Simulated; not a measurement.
C₂H₉NOSi: molecular dynamics (part 1 of 2)

The run: molecular dynamics of C₂H₉NOSi, SMILES CO[SiH](C)N. Method and program: RKS BLYP/def2-SVP.

The geometry comes from this level: PBE0-D4/def2-TZVP. Figures and captions count atoms from 1; the log counts them from 0 in places.

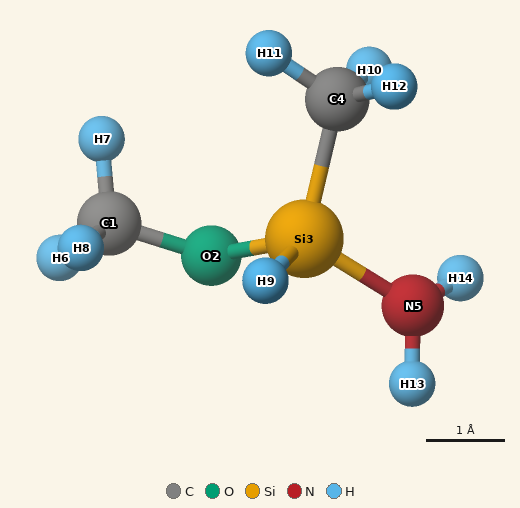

**Figure 1.** The input geometry (ball-and-stick view, seen at a tilt; atoms are numbered from 1 in the order of the input).

Results in brief

| quantity | value |
| --- | --- |
| outcome | finished |
| mean temperature over the second half | 557 K |
| trajectory | 20 steps, 20 fs |
| ensemble | nvt_nose_hoover |
| temperature in the input | 1000 K |
| time step | 1 fs |
| potential energy (last step) | −13626.9703 eV |
| SCF solution under orbital rotations (last step) | stable |
| largest force (length of the vector) (last step) | 2.898 eV/Å |
| dipole moment (last step) | 1.71 D |
| hardware | 4 threads of AMD EPYC, 23 GiB of memory available, shared host |
| wall time | 27 s (CPU time 98 s) |
| peak memory | 0.58 GiB |

Remarks

So short a trajectory is not equilibrated. The temperature stays far from the 1000 K of the thermostat over the second half: the run isn't equilibrated.

The input
```yaml
crystal:
  periodic: [false, false, false]
  atoms:
    - {symbol: C, position_ang: [-1.063056, -0.375502, 1.857993]}
    - {symbol: O, position_ang: [-0.727043, 0.554409, 0.860556]}
    - {symbol: Si, position_ang: [-0.187164, 0.101699, -0.634064]}
    - {symbol: C, position_ang: [1.522565, -0.622432, -0.512246]}
    - {symbol: N, position_ang: [-0.150695, 1.428558, -1.705727]}
    - {symbol: H, position_ang: [-1.595202, 0.146340, 2.656203]}
    - {symbol: H, position_ang: [-0.171237, -0.844121, 2.291765]}
    - {symbol: H, position_ang: [-1.715721, -1.169802, 1.473003]}
    - {symbol: H, position_ang: [-1.161880, -0.896468, -1.160638]}
    - {symbol: H, position_ang: [2.241305, 0.128434, -0.171751]}
    - {symbol: H, position_ang: [1.548005, -1.450577, 0.200749]}
    - {symbol: H, position_ang: [1.855773, -1.000941, -1.481159]}
    - {symbol: H, position_ang: [-1.008457, 1.872704, -1.990938]}
    - {symbol: H, position_ang: [0.599806, 2.098398, -1.655145]}
basis:
  gaussian: {orbitals: def2-SVP}
hamiltonian: {xc: {name: BLYP}}
md: {timestep: 1 fs, n_steps: 20, ensemble: nvt_nose_hoover, temperature: 1000, initial_velocities: maxwell_boltzmann, seed: 677}
```

Launch command:
```bash
dft run in.yaml --threads 4 --pin off --events-out ev --progress --plain --max-ram 10444MiB
```

Log
```
Functional definition: BLYP
  name "BLYP"
  cite "Becke, Phys. Rev. A 38, 3098 (1988) doi:10.1103/PhysRevA.38.3098"
  cite "Lee, Yang & Parr, Phys. Rev. B 37, 785 (1988) doi:10.1103/PhysRevB.37.785"
  parameter beta = 0.0042
  parameter a = 0.04918
  parameter b = 0.132
  parameter c = 0.2533
  parameter d = 0.349
  exchange = b88_x(beta = beta)
  correlation = lyp_c(a = a, b = b, c = c, d = d)
1349 factors; their error is unknown
mean field evaluation 1: about -13608.0569 eV, gradient 9.6e1 eV
mean field evaluation 2: about -13569.5312 eV, gradient 1.6e2 eV
mean field evaluation 4: about -13627.3839 eV, gradient 1.3e1 eV
mean field evaluation 8: about -13627.7472 eV, gradient 1.8e-1 eV
mean field evaluation 16: about -13627.6759 eV, gradient 4.1e-4 eV
mean field -13627.67591705 eV, -500.8078527810 hartree, gradient 4.4e-5 eV, S^2 0.000000; 0 other end points of the search recorded, 0 dependent functions left out
the calculation of the forces begins
reference -13627.67627061 eV, -500.8078657743 hartree; 25, 25 occupied and 94, 94 virtual orbitals, 1349 factors
md step     0: t =     0.00 fs  T =  1000.0 K  F+E_penalty+E_count = -13627.67591705 eV  E_kin = 1.551120 eV  conserved = -13626.12479706 eV  (29 SCF iters)
these checks for a lower state are left out or cut short: starts, cluster_reference, orbital_swaps, neighbouring_geometries, increment
1349 factors; their error is unknown
mean field -13627.56735212 eV, -500.8038630936 hartree, gradient 9.8e-6 eV, S^2 0.000000; 0 other end points of the search recorded, 0 dependent functions left out
[... from here on the field's lines of each further geometry are left out, up to the last ...]
md step     1: t =     1.00 fs  T =   935.2 K  F+E_penalty+E_count = -13627.56735212 eV  E_kin = 1.450602 eV  conserved = -13626.11675249 eV  (31 SCF iters)
md step     2: t =     2.00 fs  T =   783.4 K  F+E_penalty+E_count = -13627.31760120 eV  E_kin = 1.215090 eV  conserved = -13626.10253483 eV  (30 SCF iters)
md step     3: t =     3.00 fs  T =   666.0 K  F+E_penalty+E_count = -13627.13285610 eV  E_kin = 1.033073 eV  conserved = -13626.09987255 eV  (31 SCF iters)
md step     4: t =     4.00 fs  T =   619.5 K  F+E_penalty+E_count = -13627.06454112 eV  E_kin = 0.960892 eV  conserved = -13626.10386138 eV  (31 SCF iters)
md step     5: t =     5.00 fs  T =   608.9 K  F+E_penalty+E_count = -13627.05223032 eV  E_kin = 0.944533 eV  conserved = -13626.10810021 eV  (31 SCF iters)
md step     6: t =     6.00 fs  T =   587.4 K  F+E_penalty+E_count = -13627.02165401 eV  E_kin = 0.911082 eV  conserved = -13626.11123260 eV  (31 SCF iters)
md step     7: t =     7.00 fs  T =   534.3 K  F+E_penalty+E_count = -13626.93283775 eV  E_kin = 0.828816 eV  conserved = -13626.10499593 eV  (31 SCF iters)
md step     8: t =     8.00 fs  T =   507.2 K  F+E_penalty+E_count = -13626.88146766 eV  E_kin = 0.786781 eV  conserved = -13626.09602712 eV  (31 SCF iters)
md step     9: t =     9.00 fs  T =   567.7 K  F+E_penalty+E_count = -13626.98313277 eV  E_kin = 0.880495 eV  conserved = -13626.10443926 eV  (31 SCF iters)
md step    10: t =    10.00 fs  T =   655.2 K  F+E_penalty+E_count = -13627.12965704 eV  E_kin = 1.016285 eV  conserved = -13626.11577901 eV  (31 SCF iters)
md step    11: t =    11.00 fs  T =   671.4 K  F+E_penalty+E_count = -13627.15554168 eV  E_kin = 1.041360 eV  conserved = -13626.11731783 eV  (31 SCF iters)
md step    12: t =    12.00 fs  T =   602.2 K  F+E_penalty+E_count = -13627.03824383 eV  E_kin = 0.934020 eV  conserved = -13626.10812747 eV  (30 SCF iters)
md step    13: t =    13.00 fs  T =   527.4 K  F+E_penalty+E_count = -13626.91225560 eV  E_kin = 0.818016 eV  conserved = -13626.09889425 eV  (31 SCF iters)
md step    14: t =    14.00 fs  T =   522.2 K  F+E_penalty+E_count = -13626.90702893 eV  E_kin = 0.810065 eV  conserved = -13626.10239339 eV  (31 SCF iters)
md step    15: t =    15.00 fs  T =   558.4 K  F+E_penalty+E_count = -13626.97250913 eV  E_kin = 0.866217 eV  conserved = -13626.11260024 eV  (31 SCF iters)
md step    16: t =    16.00 fs  T =   551.4 K  F+E_penalty+E_count = -13626.96219803 eV  E_kin = 0.855266 eV  conserved = -13626.11422085 eV  (31 SCF iters)
md step    17: t =    17.00 fs  T =   492.6 K  F+E_penalty+E_count = -13626.85845030 eV  E_kin = 0.764085 eV  conserved = -13626.10265102 eV  (31 SCF iters)
md step    18: t =    18.00 fs  T =   469.6 K  F+E_penalty+E_count = -13626.81888178 eV  E_kin = 0.728423 eV  conserved = -13626.09973975 eV  (32 SCF iters)
md step    19: t =    19.00 fs  T =   511.0 K  F+E_penalty+E_count = -13626.88973894 eV  E_kin = 0.792586 eV  conserved = -13626.10753049 eV  (31 SCF iters)
the calculation of the forces begins
reference -13626.97033389 eV, -500.7819230782 hartree; 25, 25 occupied and 94, 94 virtual orbitals, 1349 factors
1349 factors; their error is unknown
mean field evaluation 192: about -13627.0437 eV, gradient 3.1e-1 eV
mean field -13626.96998094 eV, -500.7819101076 hartree, gradient 1.1e-5 eV, S^2 0.000000; 1 other end points of the search recorded, 0 dependent functions left out
the calculation of the forces begins
reference -13626.97033389 eV, -500.7819230782 hartree; 25, 25 occupied and 94, 94 virtual orbitals, 1349 factors
md step    20: t =    20.00 fs  T =   562.9 K  F+E_penalty+E_count = -13626.96998094 eV  E_kin = 0.873166 eV  conserved = -13626.10847770 eV  (32 SCF iters)
```

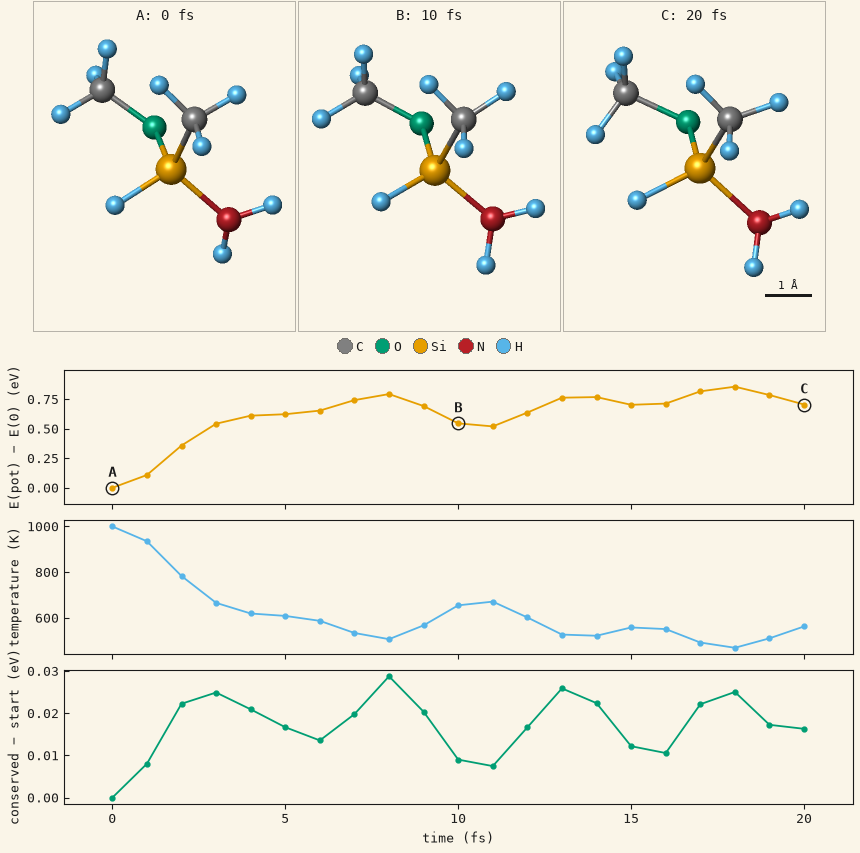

**Figure 2.** Frames of the molecular dynamics (ball-and-stick, seen at a tilt) above the curves, on which the letters mark them. The trajectory kept here has 21 frames over 20 fs. The temperature starts at 1000 K, ranges from 470 to 1000 K and averages 557 K over the second half. The potential energy ends 0.706 eV above its first value. The conserved quantity stays within 0.029 eV. After an unweighted best fit of the last frame on the first, the root-mean-square displacement is 0.34 Å, and H13 has moved furthest (0.75 Å).

```
Total energy: -13626.97033389 eV, -500.7819230782 hartree
Atom 0 at    -1.200928    -0.458285     1.863684 Å, force    -1.657610     2.239293    -0.797233 eV/Å
Atom 1 at    -0.656575     0.632564     0.991389 Å, force    -0.204426    -0.902623     0.297847 eV/Å
Atom 2 at    -0.217592     0.108204    -0.585920 Å, force     1.003501    -0.142293    -0.295061 eV/Å
Atom 3 at     1.651345    -0.590819    -0.607425 Å, force    -1.365143     1.220808     1.483835 eV/Å
Atom 4 at    -0.177366     1.451257    -1.758605 Å, force    -0.684557    -0.603205    -0.407261 eV/Å
Atom 5 at    -1.724583    -0.039894     2.825069 Å, force     0.765309    -0.217435    -1.503193 eV/Å
Atom 6 at    -0.399526    -1.101553     2.198881 Å, force     0.497949    -0.903194     0.089259 eV/Å
Atom 7 at    -1.991591    -0.907860     1.177791 Å, force     0.555954    -0.514893     1.184502 eV/Å
Atom 8 at    -1.230074    -1.023035    -1.021000 Å, force     0.621795     0.816237     0.225445 eV/Å
Atom 9 at     2.444904     0.212579    -0.495864 Å, force    -0.592679    -0.655283     0.325531 eV/Å
Atom 10 at     1.726881    -1.447084     0.088658 Å, force     0.441941     0.193752     0.309756 eV/Å
Atom 11 at     1.755407    -0.997333    -1.574212 Å, force     0.307692    -0.781539    -1.965862 eV/Å
Atom 12 at    -0.554435     1.293670    -2.721446 Å, force    -0.163405    -0.012416     0.869728 eV/Å
Atom 13 at     0.773675     1.767048    -1.932657 Å, force     0.473680     0.262790     0.182706 eV/Å
Dipole moment:     0.104989    -0.287240    -0.182903 e Å
```

Trajectory as extended XYZ (Å, eV, eV/Å), 21 frames, from step=0 to step=20
```
14
Properties=species:S:1:pos:R:3:forces:R:3 step=0 time_fs=0.0 energy=-13627.67592 temperature=1000.0
C    -1.0631   -0.3755    1.8580   -0.0091   0.1805  -0.0130
O    -0.7270    0.5544    0.8606   -0.2444   0.6634   0.6665
Si   -0.1872    0.1017   -0.6341    0.0686  -0.5089  -0.6846
C     1.5226   -0.6224   -0.5122   -0.0628   0.0197  -0.0253
N    -0.1507    1.4286   -1.7057    0.1024  -0.1627  -0.3653
H    -1.5952    0.1463    2.6562   -0.3030   0.2061   0.5035
H    -0.1712   -0.8441    2.2918    0.4322  -0.3132   0.3042
H    -1.7157   -1.1698    1.4730   -0.3574  -0.4709  -0.1242
H    -1.1619   -0.8965   -1.1606   -0.1740  -0.1933  -0.1124
H     2.2413    0.1284   -0.1718    0.3787   0.3593   0.1732
H     1.5480   -1.4506    0.2007    0.0490  -0.4184   0.3489
H     1.8558   -1.0009   -1.4812    0.2002  -0.2017  -0.4798
H    -1.0085    1.8727   -1.9909   -0.6025   0.3423  -0.2153
H     0.5998    2.0984   -1.6551    0.5220   0.4976   0.0237
14
Properties=species:S:1:pos:R:3:forces:R:3 step=1 time_fs=1.0 energy=-13627.56735 temperature=935.2
C    -1.0727   -0.3738    1.8491    1.5177  -0.5678   0.0228
O    -0.7214    0.5582    0.8714   -0.2654   0.6046   0.2097
Si   -0.1945    0.1063   -0.6320    0.2758  -0.9601  -0.6355
C     1.5302   -0.6157   -0.5169   -0.1245  -0.8089  -0.9557
N    -0.1467    1.4230   -1.7006   -1.3667   0.5307  -0.9537
H    -1.5831    0.1393    2.6219   -0.8519   0.7456   1.4955
H    -0.1756   -0.8897    2.2845   -0.0750   0.1826   0.0949
H    -1.7047   -1.1765    1.5015   -0.8537  -0.7925  -0.5973
H    -1.1469   -0.9309   -1.1823   -0.0246   0.0898   0.0878
H     2.2744    0.0886   -0.1771    0.6600   0.8337   0.2317
H     1.5684   -1.4406    0.2058   -0.0464  -0.4237   0.1894
H     1.8611   -1.0169   -1.5210   -0.1666   0.1906   0.5732
H    -1.0495    1.8322   -2.0510    1.1428  -0.1637   0.3454
H     0.6322    2.0662   -1.6610    0.1785   0.5390  -0.1082
14
Properties=species:S:1:pos:R:3:forces:R:3 step=2 time_fs=2.0 energy=-13627.31760 temperature=783.4
C    -1.0810   -0.3725    1.8403    2.3371  -1.2682   0.2417
O    -0.7160    0.5623    0.8824   -0.2772   0.5259  -0.2200
Si   -0.2018    0.1106   -0.6301    0.4944  -1.3706  -0.5785
C     1.5378   -0.6096   -0.5223   -0.0188  -1.3092  -1.3340
N    -0.1437    1.4179   -1.6961   -2.0590   1.0646  -1.4358
H    -1.5791    0.1393    2.6018   -1.1054   0.9873   2.0331
H    -0.1807   -0.9336    2.2782   -0.4513   0.6317  -0.0609
H    -1.7018   -1.1908    1.5243   -1.0713  -0.7979  -0.8821
H    -1.1321   -0.9644   -1.2031    0.0972   0.3581   0.2775
H     2.3138    0.0567   -0.1802    0.6465   0.9842   0.1601
H     1.5884   -1.4348    0.2127   -0.1459  -0.3185  -0.0477
H     1.8648   -1.0311   -1.5554   -0.3928   0.4625   1.2822
H    -1.0797    1.7900   -2.1078    2.2642  -0.3289   0.8037
H     0.6663    2.0392   -1.6679   -0.3178   0.3791  -0.2392
14
Properties=species:S:1:pos:R:3:forces:R:3 step=3 time_fs=3.0 energy=-13627.13286 temperature=666.0
C    -1.0876   -0.3722    1.8316    2.1349  -1.7013   0.9356
O    -0.7107    0.5667    0.8932   -0.2813   0.4364  -0.5981
Si   -0.2089    0.1145   -0.6284    0.7476  -1.7018  -0.5061
C     1.5454   -0.6046   -0.5287    0.3124  -1.4180  -1.1940
N    -0.1421    1.4134   -1.6927   -2.0891   1.3695  -1.7034
H    -1.5857    0.1488    2.6013   -0.8665   0.6948   1.7586
H    -0.1901   -0.9715    2.2713   -0.6321   0.9557  -0.1430
H    -1.7091   -1.2127    1.5386   -0.9561  -0.3963  -0.9549
H    -1.1164   -0.9946   -1.2213    0.1690   0.5783   0.4360
H     2.3594    0.0342   -0.1818    0.2782   0.8241  -0.0409
H     1.6069   -1.4319    0.2191   -0.2366  -0.1591  -0.2961
H     1.8648   -1.0409   -1.5776   -0.4853   0.5943   1.6122
H    -1.0881    1.7448   -2.1569    2.7069  -0.2381   1.0359
H     0.6974    2.0158   -1.6770   -0.8018   0.1616  -0.3418
14
Properties=species:S:1:pos:R:3:forces:R:3 step=4 time_fs=4.0 energy=-13627.06454 temperature=619.5
C    -1.0924   -0.3733    1.8237    1.2357  -1.8486   1.9216
O    -0.7056    0.5714    0.9037   -0.2850   0.3404  -0.9045
Si   -0.2158    0.1177   -0.6269    1.0403  -1.9320  -0.4089
C     1.5532   -0.6007   -0.5362    0.7227  -1.2526  -0.7121
N    -0.1419    1.4099   -1.6904   -1.6963   1.4229  -1.7116
H    -1.6006    0.1650    2.6175   -0.3125   0.0438   0.9141
H    -0.2055   -1.0001    2.2630   -0.6308   1.1274  -0.1573
H    -1.7257   -1.2385    1.5438   -0.6336   0.2450  -0.8914
H    -1.0991   -1.0192   -1.2352    0.1845   0.7314   0.5504
H     2.4076    0.0196   -0.1838   -0.2861   0.5254  -0.2880
H     1.6232   -1.4306    0.2227   -0.3062  -0.0070  -0.4934
H     1.8601   -1.0450   -1.5842   -0.4674   0.5931   1.5933
H    -1.0707    1.6972   -2.1961    2.5512   0.0061   0.9933
H     0.7208    1.9939   -1.6895   -1.1163   0.0046  -0.4055
14
Properties=species:S:1:pos:R:3:forces:R:3 step=5 time_fs=5.0 energy=-13627.05223 temperature=608.9
C    -1.0962   -0.3759    1.8174    0.1656  -1.7997   2.7534
O    -0.7007    0.5763    0.9136   -0.2963   0.2357  -1.1281
Si   -0.2222    0.1203   -0.6256    1.3636  -2.0505  -0.2774
C     1.5616   -0.5978   -0.5442    0.9954  -0.9266  -0.0238
N    -0.1429    1.4074   -1.6892   -0.9472   1.2137  -1.3611
H    -1.6184    0.1815    2.6425    0.2320  -0.6035   0.0145
H    -0.2270   -1.0180    2.2533   -0.4703   1.1347  -0.1046
H    -1.7482   -1.2618    1.5404   -0.2727   0.8693  -0.7755
H    -1.0800   -1.0368   -1.2440    0.1461   0.8079   0.6144
H     2.4532    0.0101   -0.1886   -0.8251   0.2548  -0.4908
H     1.6366   -1.4294    0.2216   -0.3475   0.0911  -0.5973
H     1.8509   -1.0433   -1.5757   -0.3506   0.4540   1.2273
H    -1.0288    1.6497   -2.2258    1.7725   0.3532   0.5799
H     0.7335    1.9721   -1.7058   -1.1656  -0.0341  -0.4309
```
